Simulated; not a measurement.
# Geometry relaxation of BSi$_{2}$H$_{5}$

The run: geometry relaxation of BSi$_{2}$H$_{5}$. Method and program: RKS PBE0-D4/def2-TZVP.

Figures and captions count atoms from 1; the log counts them from 0 in places.

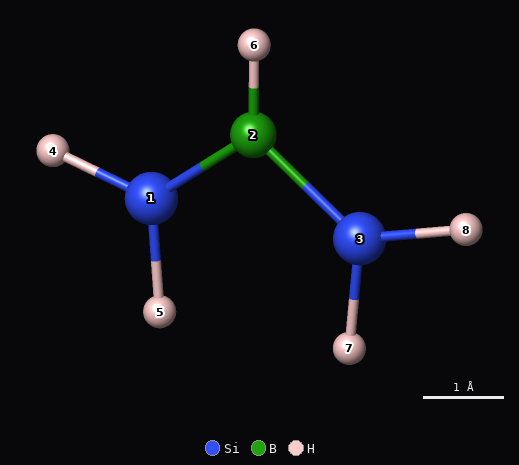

Figure 1. The input geometry (ball-and-stick view, seen at a tilt; atoms are numbered from 1 in the order of the input). Bond lengths as drawn: B–H 1.21 Å, B–Si 1.89 Å and H–Si 1.50 to 1.51 Å.

Results in brief

```tsv
quantity	value
outcome	converged
total energy	−16503.7377 eV
mean-field energy	−16503.6002 eV
dispersion energy	−0.1375 eV
SCF solution under orbital rotations	stable
largest force (length of the vector) at the end	0.005 eV/Å
dipole moment	0.91 D
hardware	2 threads of Arm Neoverse V2, 95 GiB of memory available, shared host
wall time	37 s (CPU time 71 s)
peak memory	0.24 GiB
```

Input
```yaml
crystal:
  periodic: [false, false, false]
  atoms:
    - {symbol: Si, position_ang: [-0.732728, 1.167502, -0.991259]}
    - {symbol: B, position_ang: [0.109198, -0.504790, -0.749717]}
    - {symbol: Si, position_ang: [0.717783, -0.484516, 1.037024]}
    - {symbol: H, position_ang: [-1.503699, 1.679271, -2.183399]}
    - {symbol: H, position_ang: [-0.733118, 2.232967, 0.071662]}
    - {symbol: H, position_ang: [0.161134, -1.423824, -1.535394]}
    - {symbol: H, position_ang: [0.592095, 0.728711, 1.918659]}
    - {symbol: H, position_ang: [1.344136, -1.597979, 1.840236]}
basis:
  gaussian: {orbitals: def2-TZVP}
hamiltonian: {xc: pbe0, dispersion: d4}
relax: {f_tol: 0.005, max_steps: 200}
```

Launch command:
```bash
dft run in.yaml --threads 2 --pin off --events-out ev --progress --plain --max-ram 4352MiB
```

What the program printed
```
Functional definition: PBE0
  name "PBE0"
  cite "Adamo & Barone, J. Chem. Phys. 110, 6158 (1999) doi:10.1063/1.478522"
  cite "Perdew, Burke & Ernzerhof, Phys. Rev. Lett. 77, 3865 (1996) doi:10.1103/PhysRevLett.77.3865"
  parent pbe
  parameter a = 0.25
  parameter kappa = 0.804
  parameter beta = 0.06672455060314922
  exchange = (1 - a)*pbe_x(kappa = kappa, mu = beta*pi^2/3) + a*exact_x
  correlation = pbe_c(beta = beta)
925 factors; their error is unknown
mean field evaluation 1: about -16498.3037 eV, gradient 4.0e1 eV
mean field evaluation 2: about -16493.4389 eV, gradient 4.9e1 eV
mean field evaluation 4: about -16503.4116 eV, gradient 8.2e-1 eV
mean field evaluation 8: about -16503.4778 eV, gradient 1.4e-1 eV
mean field evaluation 16: about -16503.4778 eV, gradient 6.3e-5 eV
mean field -16503.47782407 eV, -606.4916235754 hartree, gradient 6.3e-5 eV, S^2 0.000000; 0 other end points of the search recorded, 0 dependent functions left out
the calculation of the forces begins
reference -16503.47785692 eV, -606.4916247829 hartree; 19, 19 occupied and 116, 116 virtual orbitals, 925 factors
relax step   1: F+E_penalty+E_count = -16503.63420215 eV  Δ(F+E_penalty+E_count) = +0.000e0 eV  max|allowed force component| = 3.599e-1 eV/Å  Δτ_max = 0.0000 Å  (26 SCF iters, accepted)
these checks for a lower state are left out or cut short: starts, cluster_reference, orbital_swaps, neighbouring_geometries, increment
925 factors; their error is unknown
mean field -16503.50694062 eV, -606.4926935891 hartree, gradient 1.6e-5 eV, S^2 0.000000; 0 other end points of the search recorded, 0 dependent functions left out
[... from here on the field's lines of each further geometry are left out, up to the last ...]
relax step   2: F+E_penalty+E_count = -16503.66280562 eV  Δ(F+E_penalty+E_count) = -2.860e-2 eV  max|allowed force component| = 1.130e-1 eV/Å  Δτ_max = 0.0434 Å  (30 SCF iters, accepted)
relax step   3: F+E_penalty+E_count = -16503.66615048 eV  Δ(F+E_penalty+E_count) = -3.345e-3 eV  max|allowed force component| = 2.446e-2 eV/Å  Δτ_max = 0.0245 Å  (30 SCF iters, accepted)
relax step   4: F+E_penalty+E_count = -16503.66681260 eV  Δ(F+E_penalty+E_count) = -6.621e-4 eV  max|allowed force component| = 3.000e-2 eV/Å  Δτ_max = 0.0215 Å  (31 SCF iters, accepted)
relax step   5: F+E_penalty+E_count = -16503.67084781 eV  Δ(F+E_penalty+E_count) = -4.035e-3 eV  max|allowed force component| = 4.446e-2 eV/Å  Δτ_max = 0.0835 Å  (30 SCF iters, accepted)
relax step   6: F+E_penalty+E_count = -16503.67441422 eV  Δ(F+E_penalty+E_count) = -3.566e-3 eV  max|allowed force component| = 1.084e-1 eV/Å  Δτ_max = 0.0677 Å  (29 SCF iters, accepted)
relax step   7: F+E_penalty+E_count = -16503.67753016 eV  Δ(F+E_penalty+E_count) = -3.116e-3 eV  max|allowed force component| = 2.798e-1 eV/Å  Δτ_max = 0.1405 Å  (29 SCF iters, accepted)
relax step   8: F+E_penalty+E_count = -16503.68673282 eV  Δ(F+E_penalty+E_count) = -9.203e-3 eV  max|allowed force component| = 2.183e-1 eV/Å  Δτ_max = 0.0456 Å  (29 SCF iters, accepted)
relax step   9: F+E_penalty+E_count = -16503.71107424 eV  Δ(F+E_penalty+E_count) = -2.434e-2 eV  max|allowed force component| = 5.191e-2 eV/Å  Δτ_max = 0.2000 Å  (27 SCF iters, accepted)
relax step  10: F+E_penalty+E_count = -16503.72501446 eV  Δ(F+E_penalty+E_count) = -1.394e-2 eV  max|allowed force component| = 1.920e-1 eV/Å  Δτ_max = 0.1985 Å  (28 SCF iters, accepted)
relax step  11: F+E_penalty+E_count = -16503.72916508 eV  Δ(F+E_penalty+E_count) = -4.151e-3 eV  max|allowed force component| = 2.385e-1 eV/Å  Δτ_max = 0.0968 Å  (30 SCF iters, accepted)
relax step  12: F+E_penalty+E_count = -16503.73563413 eV  Δ(F+E_penalty+E_count) = -6.469e-3 eV  max|allowed force component| = 1.667e-1 eV/Å  Δτ_max = 0.0645 Å  (30 SCF iters, accepted)
relax step  13: F+E_penalty+E_count = -16503.73717354 eV  Δ(F+E_penalty+E_count) = -1.539e-3 eV  max|allowed force component| = 3.964e-2 eV/Å  Δτ_max = 0.0286 Å  (30 SCF iters, accepted)
relax step  14: F+E_penalty+E_count = -16503.73715355 eV  Δ(F+E_penalty+E_count) = +1.999e-5 eV  max|allowed force component| = 4.070e-2 eV/Å  Δτ_max = 0.0211 Å  (29 SCF iters, rejected (line search))
the calculation of the forces begins
reference -16503.60018467 eV, -606.4961202448 hartree; 19, 19 occupied and 116, 116 virtual orbitals, 925 factors
relax step  15: F+E_penalty+E_count = -16503.73768775 eV  Δ(F+E_penalty+E_count) = -5.142e-4 eV  max|allowed force component| = 4.043e-3 eV/Å  Δτ_max = 0.0106 Å  (31 SCF iters, accepted)
925 factors; their error is unknown
mean field evaluation 128: about -16503.6002 eV, gradient 4.6e-4 eV
```

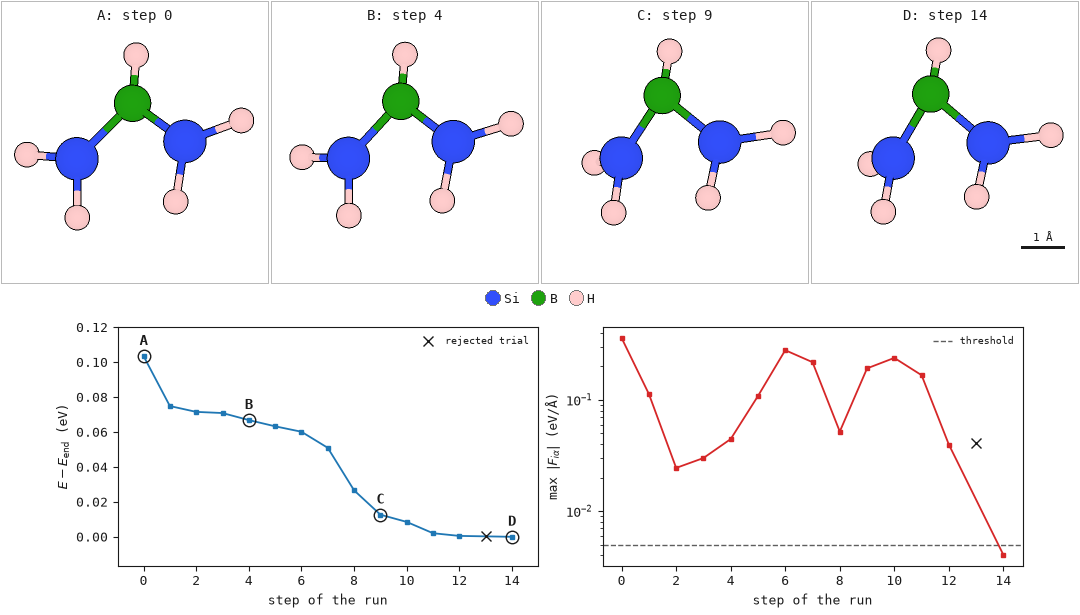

Figure 2. Frames of the relaxation (ball-and-stick view, seen at a tilt) above the curves, on which the letters mark them (the first geometry is step 0 here and step 1 in the log).

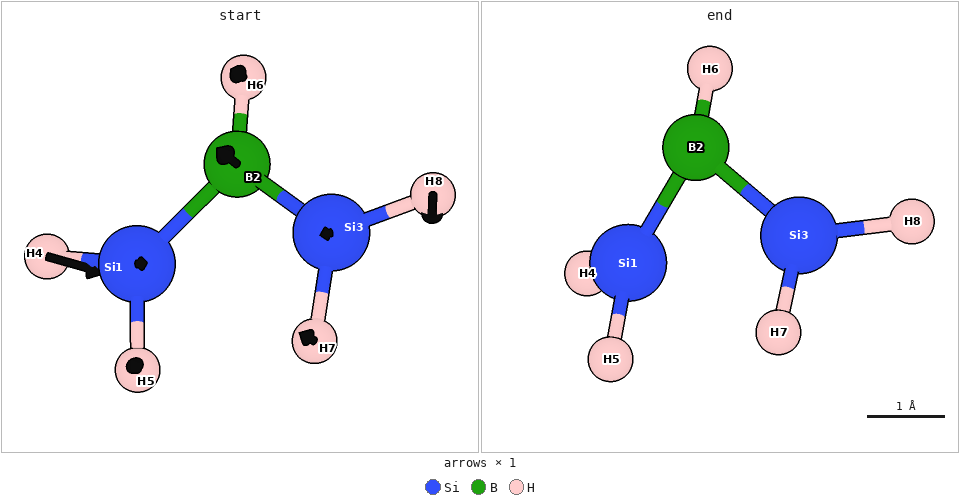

Figure 3. Before (left) and after (right) the relaxation, at one scale (ball-and-stick view, seen at a tilt). The black arrows give the displacements, at true length. The atom that moves furthest after the best rigid fit is H4 (0.87 Å). By element the largest moves are H 0.87 Å, B 0.53 Å, Si 0.18 Å. Among the contacts that change: Si1–H5 1.505 → 1.483 Å, Si1–H4 1.509 → 1.488 Å, B2–H6 1.210 → 1.189 Å, B2–Si3 1.888 → 1.878 Å. Among the angles that change: Si1–B2–Si3 104.8° → 88.7°, B2–Si1–H4 129.0° → 126.3°, Si1–B2–H6 127.5° → 125.4°. Over 14 geometry steps the energy falls by 0.103 eV. The largest force component goes from 0.36 to 0.004 eV/Å. The line search rejected the trial step at point 13 (counted from 0) and went back. (Atoms are counted from 1 in the order of the input.)

```
mean field -16503.60015100 eV, -606.4961190074 hartree, gradient 2.4e-5 eV, S^2 0.000000; 1 other end points of the search recorded, 0 dependent functions left out
the calculation of the forces begins
reference -16503.60018467 eV, -606.4961202448 hartree; 19, 19 occupied and 116, 116 virtual orbitals, 925 factors
Total energy: -16503.73772142 eV, -606.5011746270 hartree
Atom 0 at    -0.631808     1.082649    -0.862800 Å, force     0.003365    -0.001708    -0.000328 eV/Å
Atom 1 at     0.565936    -0.361073    -0.957280 Å, force    -0.001062     0.002794     0.003098 eV/Å
Atom 2 at     0.634759    -0.369885     0.919634 Å, force     0.002024     0.001393    -0.004043 eV/Å
Atom 3 at    -1.927281     1.200991    -1.585007 Å, force     0.000593     0.000144     0.000258 eV/Å
Atom 4 at    -0.422935     2.274901    -0.005936 Å, force    -0.001361    -0.000513     0.000747 eV/Å
Atom 5 at     0.435149    -1.320942    -1.647505 Å, force    -0.001864    -0.002519     0.000172 eV/Å
Atom 6 at     0.821662     0.848281     1.744437 Å, force    -0.001347     0.000498     0.001271 eV/Å
Atom 7 at     0.479319    -1.557580     1.802270 Å, force    -0.000347    -0.000090    -0.001175 eV/Å
Dipole moment:    -0.076582     0.103751     0.138883 e Å
```

Trajectory as extended XYZ (Å, eV, eV/Å), 13 of the 15 frames kept, from step=1 to step=15
```
8
Properties=species:S:1:pos:R:3:forces:R:3 step=1 energy=-16503.63420
Si   -0.7327    1.1675   -0.9913    0.0621   0.0031   0.1188
B     0.1092   -0.5048   -0.7497   -0.0068  -0.0776  -0.0609
Si    0.7178   -0.4845    1.0370   -0.0945   0.1081  -0.0088
H    -1.5037    1.6793   -2.1834    0.1592  -0.1245   0.2681
H    -0.7331    2.2330    0.0717    0.0068  -0.2470  -0.2338
H     0.1611   -1.4238   -1.5354   -0.0234   0.3599   0.3092
H     0.5921    0.7287    1.9187    0.0266  -0.2677  -0.2072
H     1.3441   -1.5980    1.8402   -0.1301   0.2457  -0.1855
8
Properties=species:S:1:pos:R:3:forces:R:3 step=2 energy=-16503.66281
Si   -0.7154    1.1568   -0.9730    0.0082  -0.0612   0.0074
B     0.1151   -0.5100   -0.7583   -0.0020   0.0244   0.0248
Si    0.6971   -0.4698    1.0234   -0.0026  -0.0003  -0.0645
H    -1.4919    1.6630   -2.1449    0.0289  -0.0023   0.0677
H    -0.7100    2.2051    0.0857    0.0138  -0.0698  -0.0548
H     0.1612   -1.4196   -1.5322   -0.0027   0.1130   0.0939
H     0.5720    0.7378    1.8871   -0.0008  -0.0638  -0.0633
H     1.3266   -1.5659    1.8199   -0.0429   0.0600  -0.0112
8
Properties=species:S:1:pos:R:3:forces:R:3 step=3 energy=-16503.66615
Si   -0.7164    1.1468   -0.9678    0.0236  -0.0015  -0.0131
B     0.1214   -0.5098   -0.7625    0.0124   0.0123  -0.0031
Si    0.6984   -0.4664    1.0133   -0.0162  -0.0146  -0.0006
H    -1.4958    1.6662   -2.1263   -0.0245   0.0009   0.0025
H    -0.6956    2.1862    0.0914    0.0029   0.0075   0.0167
H     0.1676   -1.4139   -1.5319    0.0002  -0.0208  -0.0166
H     0.5671    0.7429    1.8636   -0.0008   0.0194   0.0039
H     1.3080   -1.5547    1.8279    0.0024  -0.0033   0.0102
8
Properties=species:S:1:pos:R:3:forces:R:3 step=5 energy=-16503.67085
Si   -0.7019    1.1439   -0.9631   -0.0055   0.0126   0.0084
B     0.1791   -0.4927   -0.7896    0.0304  -0.0006  -0.0178
Si    0.6929   -0.4593    1.0049    0.0114   0.0216   0.0012
H    -1.5706    1.6243   -2.0715   -0.0430   0.0152  -0.0237
H    -0.6534    2.1908    0.0887    0.0075   0.0019   0.0010
H     0.2033   -1.4054   -1.5501    0.0008  -0.0111  -0.0099
H     0.5889    0.7634    1.8411    0.0030   0.0038  -0.0036
H     1.2164   -1.5676    1.8474   -0.0046  -0.0433   0.0445
8
Properties=species:S:1:pos:R:3:forces:R:3 step=6 energy=-16503.67441
Si   -0.6903    1.1416   -0.9643   -0.1084   0.0578  -0.0194
B     0.2139   -0.4847   -0.8079    0.0512  -0.0431  -0.0342
Si    0.6913   -0.4581    0.9985    0.0232   0.0383   0.0248
H    -1.6251    1.6094   -2.0342    0.0573  -0.0423   0.0605
H    -0.6210    2.1843    0.0911    0.0046   0.0112  -0.0201
H     0.2285   -1.4015   -1.5647   -0.0017   0.0007  -0.0003
H     0.5970    0.7782    1.8168    0.0154  -0.0177   0.0031
H     1.1604   -1.5719    1.8724   -0.0417  -0.0050  -0.0144
8
Properties=species:S:1:pos:R:3:forces:R:3 step=7 energy=-16503.67753
Si   -0.6772    1.1345   -0.9590   -0.2765   0.1205  -0.1102
B     0.2912   -0.4616   -0.8441    0.0498  -0.0765  -0.0110
Si    0.6852   -0.4529    0.9874    0.0501   0.0001   0.0764
H    -1.7322    1.5607   -1.9573    0.2798  -0.1450   0.2357
H    -0.5605    2.1865    0.0837   -0.0138   0.0187  -0.0468
H     0.2840   -1.3865   -1.5916   -0.0094   0.0048   0.0047
H     0.6339    0.8050    1.7786    0.0222  -0.0564   0.0172
H     1.0303   -1.5882    1.9102   -0.1023   0.1338  -0.1660
8
Properties=species:S:1:pos:R:3:forces:R:3 step=8 energy=-16503.68673
Si   -0.6765    1.1333   -0.9528   -0.2183   0.0916  -0.1039
B     0.3097   -0.4523   -0.8498    0.0639  -0.0421  -0.0050
Si    0.6898   -0.4463    0.9842    0.0107  -0.0025   0.0501
H    -1.7486    1.5295   -1.9369    0.2119  -0.1114   0.1896
H    -0.5552    2.2024    0.0711   -0.0046   0.0113  -0.0274
H     0.2944   -1.3798   -1.5936   -0.0141  -0.0012   0.0045
H     0.6549    0.8052    1.7852    0.0192  -0.0364   0.0062
H     0.9863   -1.5948    1.9005   -0.0686   0.0908  -0.1140
8
Properties=species:S:1:pos:R:3:forces:R:3 step=9 energy=-16503.71107
Si   -0.6642    1.1268   -0.9344   -0.0160  -0.0036   0.0371
B     0.4034   -0.4112   -0.8825    0.0519   0.0061  -0.0129
Si    0.6885   -0.4228    0.9692   -0.0399   0.0205  -0.0180
H    -1.8239    1.4040   -1.8324    0.0261  -0.0337   0.0449
H    -0.5298    2.2424    0.0375    0.0171  -0.0091  -0.0212
H     0.3408   -1.3525   -1.6069   -0.0141   0.0039   0.0099
H     0.7515    0.8170    1.7848   -0.0051  -0.0141  -0.0069
H     0.7886   -1.6064    1.8725   -0.0200   0.0301  -0.0331
8
Properties=species:S:1:pos:R:3:forces:R:3 step=10 energy=-16503.72501
Si   -0.6474    1.1086   -0.9007   -0.0209  -0.0008   0.0221
B     0.5059   -0.3747   -0.9250   -0.0619  -0.0103  -0.0106
Si    0.6780   -0.3974    0.9448   -0.1099  -0.0790   0.0566
H    -1.9059    1.2815   -1.6995    0.1653  -0.0273   0.1274
H    -0.4544    2.2786    0.0007   -0.0375  -0.0723  -0.0659
H     0.3851   -1.3315   -1.6254    0.0269   0.0410   0.0333
H     0.7809    0.8337    1.7713    0.0217  -0.0433  -0.0178
H     0.6125   -1.6015    1.8415    0.0163   0.1920  -0.1451
8
Properties=species:S:1:pos:R:3:forces:R:3 step=11 energy=-16503.72917
Si   -0.6294    1.0984   -0.8866   -0.1908  -0.0045   0.0190
B     0.5528   -0.3627   -0.9481   -0.0355  -0.0261   0.0368
Si    0.6252   -0.3747    0.9307    0.0957  -0.0956   0.1141
H    -1.9297    1.2210   -1.6281    0.2126   0.0001   0.1009
H    -0.4451    2.2797    0.0003    0.0021  -0.0664  -0.0675
H     0.4216   -1.3250   -1.6395    0.0030   0.0552   0.0269
H     0.8397    0.8451    1.7596   -0.0600  -0.1012  -0.0653
H     0.5197   -1.5844    1.8196   -0.0272   0.2385  -0.1650
8
Properties=species:S:1:pos:R:3:forces:R:3 step=13 energy=-16503.73717
Si   -0.6348    1.0811   -0.8639    0.0153   0.0191   0.0289
B     0.5671   -0.3589   -0.9562    0.0062  -0.0270  -0.0252
Si    0.6325   -0.3738    0.9205    0.0040   0.0396   0.0087
H    -1.9339    1.2002   -1.5790    0.0056  -0.0083  -0.0110
H    -0.4198    2.2773   -0.0142   -0.0081  -0.0025   0.0122
H     0.4435   -1.3157   -1.6514   -0.0139  -0.0162   0.0010
H     0.8270    0.8444    1.7439   -0.0113   0.0033   0.0014
H     0.4732   -1.5573    1.8081    0.0023  -0.0082  -0.0161
8
Properties=species:S:1:pos:R:3:forces:R:3 step=14 energy=-16503.73715 accepted=F
Si   -0.6293    1.0843   -0.8603    0.0040  -0.0305  -0.0337
B     0.5642   -0.3638   -0.9579   -0.0109   0.0407   0.0320
Si    0.6358   -0.3656    0.9195    0.0059  -0.0343  -0.0242
H    -1.9197    1.2004   -1.5916   -0.0121   0.0139   0.0129
H    -0.4251    2.2736    0.0023    0.0014  -0.0022  -0.0133
H     0.4264   -1.3261   -1.6445    0.0105   0.0160   0.0058
H     0.8162    0.8534    1.7452    0.0069  -0.0119  -0.0021
H     0.4862   -1.5587    1.7952   -0.0057   0.0084   0.0225
8
Properties=species:S:1:pos:R:3:forces:R:3 step=15 energy=-16503.73769
Si   -0.6318    1.0826   -0.8628    0.0034  -0.0017  -0.0003
B     0.5659   -0.3611   -0.9573   -0.0011   0.0028   0.0031
Si    0.6348   -0.3699    0.9196    0.0020   0.0014  -0.0040
H    -1.9273    1.2010   -1.5850    0.0006   0.0001   0.0003
H    -0.4229    2.2749   -0.0059   -0.0014  -0.0005   0.0007
H     0.4351   -1.3209   -1.6475   -0.0019  -0.0025   0.0002
H     0.8217    0.8483    1.7444   -0.0013   0.0005   0.0013
H     0.4793   -1.5576    1.8023   -0.0003  -0.0001  -0.0012
```

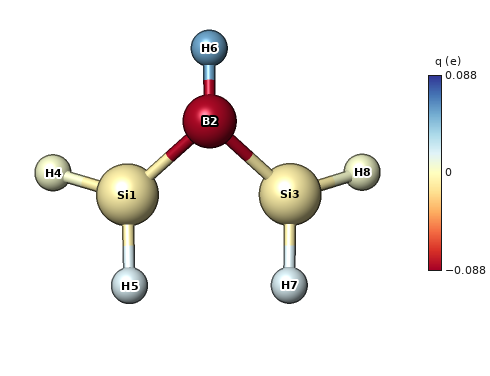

Figure 4. Mulliken charges, as the colour of each atom (ball-and-stick view, seen on its broad side; atoms are numbered from 1 in the order of the input). By element: Si −0.01, B −0.08 and H 0.00 to +0.05 e.
